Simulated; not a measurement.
# C₄H₆O: a spread of methods and bases

Aim: run C₄H₆O under a spread of inputs, and see what each costs and gives.

The runs use an electronic-structure code, Gaussian basis; the settings change from run to run.

**1. The relaxed structure**

The geometry comes from an earlier relaxation with PBE0-D4 in a triple-zeta def2 set; it is a stationary point, not always the lowest conformer.

SMILES `C=COC=C`, 11 atoms, charge 0, spin multiplicity 1.

Atoms are counted from 1 here; the program's logs count them from 0.

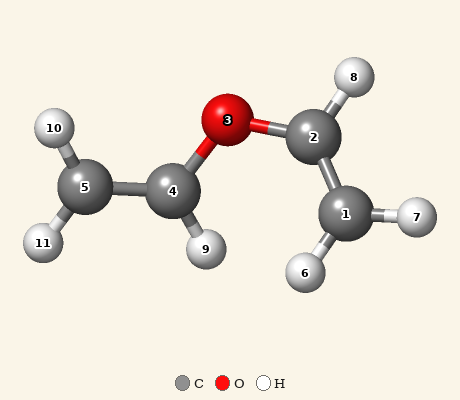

The geometry (carbon grey, oxygen red, hydrogen white); atoms are numbered from 1 in the order of the file.

As a file:

```
C    -0.5582    1.3694    1.1614
C    -0.9817    0.1172    1.0515
O    -0.5019   -0.8402    0.2199
C     0.2574   -0.4469   -0.8390
C     1.2150   -1.2135   -1.3317
H     0.2722    1.7646    0.5916
H    -1.0477    2.0248    1.8679
H    -1.7845   -0.2837    1.6591
H    -0.0248    0.5116   -1.2671
H     1.4752   -2.1584   -0.8720
H     1.7444   -0.9019   -2.2211
```

**2. CAM-B3LYP/x2c-TZVPPall**

Set apart from the defaults: D3(BJ) dispersion, high accuracy, the search for lower states set to full.

File in.yaml:

```yaml
crystal:
  periodic: [false, false, false]
  atoms:
    - {symbol: C, position_ang: [-0.558239, 1.369401, 1.161441]}
    - {symbol: C, position_ang: [-0.981682, 0.117219, 1.051519]}
    - {symbol: O, position_ang: [-0.501851, -0.840160, 0.219929]}
    - {symbol: C, position_ang: [0.257440, -0.446861, -0.838997]}
    - {symbol: C, position_ang: [1.214977, -1.213453, -1.331721]}
    - {symbol: H, position_ang: [0.272183, 1.764556, 0.591578]}
    - {symbol: H, position_ang: [-1.047738, 2.024772, 1.867949]}
    - {symbol: H, position_ang: [-1.784450, -0.283657, 1.659145]}
    - {symbol: H, position_ang: [-0.024780, 0.511564, -1.267137]}
    - {symbol: H, position_ang: [1.475160, -2.158367, -0.871979]}
    - {symbol: H, position_ang: [1.744382, -0.901916, -2.221129]}
basis:
  gaussian: {orbitals: x2c-TZVPPall}
hamiltonian: {xc: {name: CAM-B3LYP}, dispersion: d3bj}
accuracy: high
scf: {lower_state_search: full}
output: {forces: true}
```

On the command line:

```
$ dft run in.yaml --threads 4 --pin off --events-out ev --progress --plain --max-ram 10444MiB
```

The program printed, shortened:

```text
Functional definition: CAM-B3LYP
  name "CAM-B3LYP"
  cite "Yanai, Tew & Handy, Chem. Phys. Lett. 393, 51 (2004) doi:10.1016/j.cplett.2004.06.011"
  cite "Iikura, Tsuneda, Yanai & Hirao, J. Chem. Phys. 115, 3540 (2001) doi:10.1063/1.1383587"
  cite "Becke, Phys. Rev. A 38, 3098 (1988) doi:10.1103/PhysRevA.38.3098"
  cite "Lee, Yang & Parr, Phys. Rev. B 37, 785 (1988) doi:10.1103/PhysRevB.37.785"
  cite "Vosko, Wilk & Nusair, Can. J. Phys. 58, 1200 (1980) doi:10.1139/p80-159"
[...]
  # Exact exchange under (alpha + beta erf(omega r))/r, Becke's under what is left of 1/r.
[...]
4274 factors; integrals over basis functions are off by at most 3.8e-8 eV
541 factors; integrals over basis functions are off by at most 1.7e-9 eV
[...]
mean field -6293.72680843 eV, -231.2901941687 hartree, gradient 9.8e-8 eV, S^2 0.000000; 0 other end points of the search recorded, 0 dependent functions left out
[...]
reference -6293.72682976 eV, -231.2901949523 hartree; 19, 19 occupied and 220, 220 virtual orbitals, 4274 factors
Total energy: -6293.87307212 eV, -231.2955692602 hartree
Relativity: scalar
Atom 0 at    -0.558239     1.369401     1.161441 Å, force    -0.044105    -0.154541    -0.004956 eV/Å
Atom 1 at    -0.981682     0.117219     1.051519 Å, force    -0.058966     0.250830     0.176411 eV/Å
Atom 2 at    -0.501851    -0.840160     0.219929 Å, force    -0.002927    -0.021330     0.014277 eV/Å
Atom 3 at     0.257440    -0.446861    -0.838997 Å, force     0.251348    -0.088746    -0.272664 eV/Å
Atom 4 at     1.214977    -1.213453    -1.331721 Å, force    -0.130801     0.121300     0.063127 eV/Å
Atom 5 at     0.272183     1.764556     0.591578 Å, force    -0.092008    -0.040453     0.058340 eV/Å
Atom 6 at    -1.047738     2.024772     1.867949 Å, force     0.047640    -0.063465    -0.064000 eV/Å
Atom 7 at    -1.784450    -0.283657     1.659145 Å, force     0.078451     0.050509    -0.056207 eV/Å
Atom 8 at    -0.024780     0.511564    -1.267137 Å, force     0.029994    -0.114830     0.039831 eV/Å
Atom 9 at     1.475160    -2.158367    -0.871979 Å, force    -0.036508     0.088631    -0.038634 eV/Å
Atom 10 at     1.744382    -0.901916    -2.221129 Å, force    -0.042119    -0.027905     0.084475 eV/Å
Dipole moment:    -0.009064     0.155895    -0.026625 e Å
```

Run time: 10 s. Hardware: 4 threads of Intel Xeon 6975P-C, shared host; peak memory 1.8 GiB.

Largest force 0.381 eV/Å, dipole 0.76 D.

**3. LC-wPBE/aug-cc-pVDZ**

This run has charge +1, multiplicity 2, coordinates scaled by 0.92.

File in.yaml:

```yaml
crystal:
  periodic: [false, false, false]
  atoms:
    - {symbol: C, position_ang: [-0.513580, 1.259849, 1.068526]}
    - {symbol: C, position_ang: [-0.903147, 0.107842, 0.967398]}
    - {symbol: O, position_ang: [-0.461703, -0.772948, 0.202335]}
    - {symbol: C, position_ang: [0.236845, -0.411112, -0.771878]}
    - {symbol: C, position_ang: [1.117779, -1.116376, -1.225183]}
    - {symbol: H, position_ang: [0.250408, 1.623392, 0.544252]}
    - {symbol: H, position_ang: [-0.963919, 1.862790, 1.718513]}
    - {symbol: H, position_ang: [-1.641694, -0.260964, 1.526414]}
    - {symbol: H, position_ang: [-0.022797, 0.470639, -1.165766]}
    - {symbol: H, position_ang: [1.357147, -1.985697, -0.802221]}
    - {symbol: H, position_ang: [1.604831, -0.829763, -2.043438]}
basis:
  gaussian: {orbitals: aug-cc-pVDZ}
total_charge: 1
magnetization: {spin_polarized: true, initial_magnetization: 1}
hamiltonian: {xc: {name: LC-wPBE}}
output: {forces: true}
```

Launched as before.

The program printed, shortened:

```text
Functional definition: LC-wPBE
  name "LC-wPBE"
  cite "Vydrov & Scuseria, J. Chem. Phys. 125, 234109 (2006) doi:10.1063/1.2409292"
  cite "Heyd & Scuseria, J. Chem. Phys. 120, 7274 (2004) doi:10.1063/1.1668634"
  cite "Ernzerhof & Perdew, J. Chem. Phys. 109, 3313 (1998) doi:10.1063/1.476928"
  cite "Perdew, Burke & Ernzerhof, Phys. Rev. Lett. 77, 3865 (1996) doi:10.1103/PhysRevLett.77.3865"
  parent pbe
[...]
1475 factors; their error is unknown
862 factors; integrals over basis functions are off by at most 4.5e-6 eV
[...]
mean field -6275.54700721 eV, -230.6220987965 hartree, gradient 4.7e-5 eV, S^2 0.787229; 2 other end points of the search recorded, 0 dependent functions left out
[...]
reference -6275.54700725 eV, -230.6220987980 hartree; 19, 18 occupied and 150, 151 virtual orbitals, 1475 factors
Total energy: -6275.54700725 eV, -230.6220987980 hartree
[...]
Atom 1 at    -0.903147     0.107842     0.967398 Å, force    -3.925201    -5.667832     0.745148 eV/Å
Atom 2 at    -0.461703    -0.772948     0.202335 Å, force    -0.262170    -4.861610     1.262857 eV/Å
Atom 3 at     0.236845    -0.411112    -0.771878 Å, force    -3.942118     4.148936     0.466076 eV/Å
Atom 4 at     1.117779    -1.116376    -1.225183 Å, force     4.879054    -4.243159    -2.649640 eV/Å
Atom 5 at     0.250408     1.623392     0.544252 Å, force     3.494706     1.805954    -2.110334 eV/Å
Atom 6 at    -0.963919     1.862790     1.718513 Å, force    -1.923005     2.834427     2.895835 eV/Å
Atom 7 at    -1.641694    -0.260964     1.526414 Å, force    -3.218393    -1.573581     2.771316 eV/Å
Atom 8 at    -0.022797     0.470639    -1.165766 Å, force    -0.940455     3.812376    -1.747440 eV/Å
Atom 9 at     1.357147    -1.985697    -0.802221 Å, force     1.107182    -3.967715     1.722335 eV/Å
Atom 10 at     1.604831    -0.829763    -2.043438 Å, force     2.440278     1.241126    -3.566814 eV/Å
Dipole moment:     0.074758     0.222027    -0.036934 e Å
```

Run time: 3.1 s. Hardware: 4 threads of Intel Xeon 6975P-C, shared host.

Largest force 6.988 eV/Å, ⟨S²⟩ 0.787.

**4. wB97/aug-cc-pVDZ**

Set apart from the defaults: a grid of angular degree 47.

File in.yaml:

```yaml
crystal:
  periodic: [false, false, false]
  atoms:
    - {symbol: C, position_ang: [-0.558239, 1.369401, 1.161441]}
    - {symbol: C, position_ang: [-0.981682, 0.117219, 1.051519]}
    - {symbol: O, position_ang: [-0.501851, -0.840160, 0.219929]}
    - {symbol: C, position_ang: [0.257440, -0.446861, -0.838997]}
    - {symbol: C, position_ang: [1.214977, -1.213453, -1.331721]}
    - {symbol: H, position_ang: [0.272183, 1.764556, 0.591578]}
    - {symbol: H, position_ang: [-1.047738, 2.024772, 1.867949]}
    - {symbol: H, position_ang: [-1.784450, -0.283657, 1.659145]}
    - {symbol: H, position_ang: [-0.024780, 0.511564, -1.267137]}
    - {symbol: H, position_ang: [1.475160, -2.158367, -0.871979]}
    - {symbol: H, position_ang: [1.744382, -0.901916, -2.221129]}
basis:
  gaussian: {orbitals: aug-cc-pVDZ, final_grid: {core_spheres: 20, valence_spheres: 16, degree: 47}}
hamiltonian: {xc: {name: wB97}}
```

Launched as before.

The program printed, shortened:

```text
Functional definition: wB97
  name "wB97"
  cite "Chai & Head-Gordon, J. Chem. Phys. 128, 084106 (2008) doi:10.1063/1.2834918"
  cite "Becke, J. Chem. Phys. 107, 8554 (1997) doi:10.1063/1.475007"
[...]
  # The coefficients of nought are those of the uniform gas.
[...]
      + integral(e_c_pw_opposite_spin*poly(b97_u_opposite, 1, cos1, cos2, cos3, cos4))
1475 factors; their error is unknown
880 factors; integrals over basis functions are off by at most 5.4e-6 eV
[...]
mean field -6290.61745122 eV, -231.1759273988 hartree, gradient 2.4e-5 eV, S^2 0.000000; 0 other end points of the search recorded, 0 dependent functions left out
reference -6290.61742478 eV, -231.1759264271 hartree; 19, 19 occupied and 150, 150 virtual orbitals, 1475 factors
Total energy: -6290.61742478 eV, -231.1759264271 hartree
```

Wall time 1.6 s (4 threads of Intel Xeon 6975P-C, shared host).

**5. B97/STO-3G**

Options: a point charge of -1.00 e beside it.

Changes to in.yaml since step 4:

```diff
@@ -15,3 +15,3 @@
 basis:
-  gaussian: {orbitals: aug-cc-pVDZ, final_grid: {core_spheres: 20, valence_spheres: 16, degree: 47}}
-hamiltonian: {xc: {name: wB97}}
+  gaussian: {orbitals: STO-3G, point_charges: [{charge: -1.00, position_ang: [6.251, 0.676, -0.636]}]}
+hamiltonian: {xc: {name: B97}}
```

The command is unchanged.

The program printed, shortened:

```text
Functional definition: B97
  name "B97"
  cite "Becke, J. Chem. Phys. 107, 8554 (1997) doi:10.1063/1.475007"
[...]
      + integral(e_c_pw_opposite_spin*poly(b97_u_opposite, cos0, cos1, cos2))
432 factors; integrals over basis functions are off by at most 4.5e-5 eV
[...]
mean field -6209.33534848 eV, -228.1888652178 hartree, gradient 1.2e-5 eV, S^2 0.000000; 0 other end points of the search recorded, 0 dependent functions left out
reference -6209.33536345 eV, -228.1888657680 hartree; 19, 19 occupied and 12, 12 virtual orbitals, 432 factors
Total energy: -6209.33536345 eV, -228.1888657680 hartree
```

It took 0.5 s on 4 threads of Intel Xeon 6975P-C, shared host.

**6. PBE0-DH/ANO-RCC-VTZP**

Options: a point charge of 0.50 e beside it.

Changes to in.yaml since step 5:

```diff
@@ -15,3 +15,4 @@
 basis:
-  gaussian: {orbitals: STO-3G, point_charges: [{charge: -1.00, position_ang: [6.251, 0.676, -0.636]}]}
-hamiltonian: {xc: {name: B97}}
+  gaussian: {orbitals: ANO-RCC-VTZP, point_charges: [{charge: 0.50, position_ang: [5.744, -0.455, 0.151]}]}
+hamiltonian: {xc: {name: PBE0-DH}}
+output: {forces: true}
```

Same command.

The program printed, shortened:

```text
Functional definition: PBE0-DH
  name "PBE0-DH"
  cite "Brémond & Adamo, J. Chem. Phys. 135, 024106 (2011) doi:10.1063/1.3604569"
  cite "Perdew, Burke & Ernzerhof, Phys. Rev. Lett. 77, 3865 (1996) doi:10.1103/PhysRevLett.77.3865"
[...]
1351 factors; integrals over basis functions are off by at most 8.8e-4 eV
[...]
mean field -6285.88515583 eV, -231.0020187506 hartree, gradient 5.6e-6 eV, S^2 0.000000; 0 other end points of the search recorded, 0 dependent functions left out
5 core orbitals not correlated: weight in the atoms' cores, before any rotation towards them, 1.000 or more for the frozen orbitals, at most 0.000 for the correlated occupied ones
reference -6285.88518923 eV, -231.0020199783 hartree; 14, 14 occupied and 215, 215 virtual orbitals, 1351 factors
second order -29.66300205 eV of doubles, -0.00000000 eV of singles
[...]
Atom 1 at    -0.981682     0.117219     1.051519 Å, force    -0.067388     0.089149     0.062186 eV/Å
Atom 2 at    -0.501851    -0.840160     0.219929 Å, force     0.203602     0.119316    -0.189691 eV/Å
Atom 3 at     0.257440    -0.446861    -0.838997 Å, force    -0.139864     0.046280     0.163383 eV/Å
Atom 4 at     1.214977    -1.213453    -1.331721 Å, force     0.118119     0.001933     0.049732 eV/Å
Atom 5 at     0.272183     1.764556     0.591578 Å, force    -0.130835    -0.058343     0.058845 eV/Å
Atom 6 at    -1.047738     2.024772     1.867949 Å, force     0.061935    -0.111815    -0.110886 eV/Å
Atom 7 at    -1.784450    -0.283657     1.659145 Å, force     0.135457     0.076493    -0.113308 eV/Å
Atom 8 at    -0.024780     0.511564    -1.267137 Å, force     0.033640    -0.157652     0.052984 eV/Å
Atom 9 at     1.475160    -2.158367    -0.871979 Å, force    -0.090958     0.108613    -0.074250 eV/Å
Atom 10 at     1.744382    -0.901916    -2.221129 Å, force    -0.123750    -0.036368     0.090143 eV/Å
Dipole moment:    -0.113236     0.177309    -0.005498 e Å
```

Wall time 14 s (4 threads of Intel Xeon 6975P-C, shared host); peak memory 0.91 GiB.

Largest force 0.303 eV/Å, dipole 1.01 D.

(Part 1 of 2 ends here.)
